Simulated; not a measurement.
# How the atoms sit in Nb₃Sb

Nb₃Sb, cubic, space group Pm3̄n (No. 223); a = 5.236 Å. The picture shows the structure after relaxing cell and atoms with PBEsol.

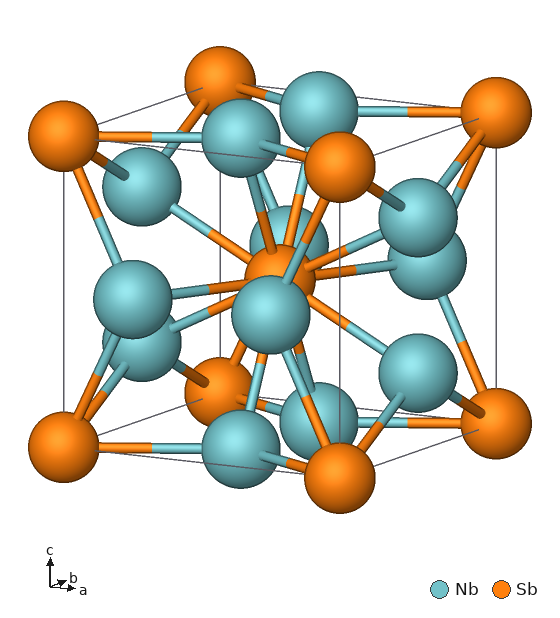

An atom on a face belongs half to this cell, one on an edge a quarter and one at a corner an eighth, since the neighbouring cells share it. That gives:

| element | place | drawn | share of each | atoms |
| --- | --- | --- | --- | --- |
| Nb | on a face | 12 | 1/2 | 6 |
| Sb | at a corner | 8 | 1/8 | 1 |
| Sb | inside | 1 | 1 | 1 |

So the cell holds 6 Nb and 2 Sb, which is two formula units of Nb₃Sb.

Its volume is 143.55 Å³ and the atoms in it weigh 800.96 u, so the density is 800.96 × 1.6605 / 143.55 = 9.26 g/cm³.

Run time: 20 s on 4 threads of Intel Xeon Platinum 8488C (Sapphire Rapids), shared host (cell relaxation, PBEsol, Nb3Sb, 8 atoms, k-mesh 6×6×6, cutoff 420 eV).
